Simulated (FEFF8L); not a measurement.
# SbAs: extended fine structure at the Sb K edge

SbAs, trigonal, space group R3m (No. 160), with a = 4.065 Å and c = 11.150 Å. The EXAFS of the Sb atoms was computed with FEFF from the structure: scattering paths within 5.6 Å, amplitude factor 1. Left: the oscillations, weighted by k². Right: the size of their Fourier transform over k from 3 to 14.5 1/Å. Ticks at the foot mark the neighbours' distances.

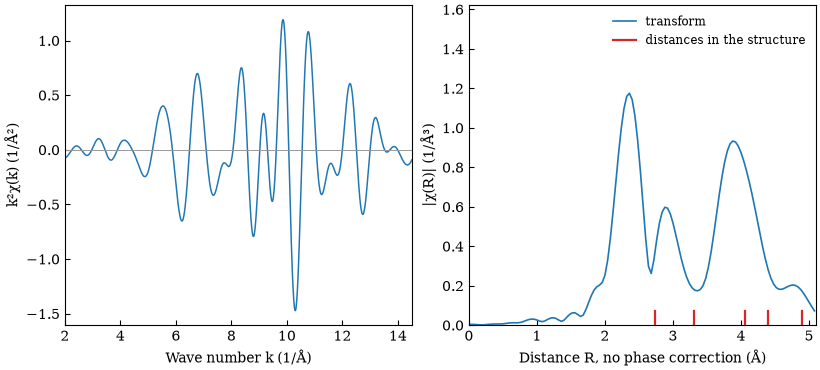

The transform's highest peak stands at 2.35 Å, 0.38 Å short of the nearest shell (three As at 2.73 Å): without a phase correction peaks appear at too small a distance. Farther out follow three As at 3.30 Å, six Sb at 4.07 Å and six Sb at 4.40 Å. The curves are for 77 K; the thermal damping follows a Debye model with 200 K, an assumed value. One Debye temperature serves for all pairs, so stiff bonds are damped too much and soft ones too little. The cell is a computed one, so distances may differ a little from measured ones.

Wall times in the study that this comes from, which may hold more runs than are used here (FEFF8L, SbAs, core hole full), all on 1 thread of Arm Neoverse V2, shared host:

| run | wall time |
| --- | --- |
| EXAFS paths | 5.5 s |
| EXAFS from stored paths | 0.06 s |

Each time is that of one step. Some steps read the files of earlier runs, which need not all be listed here.
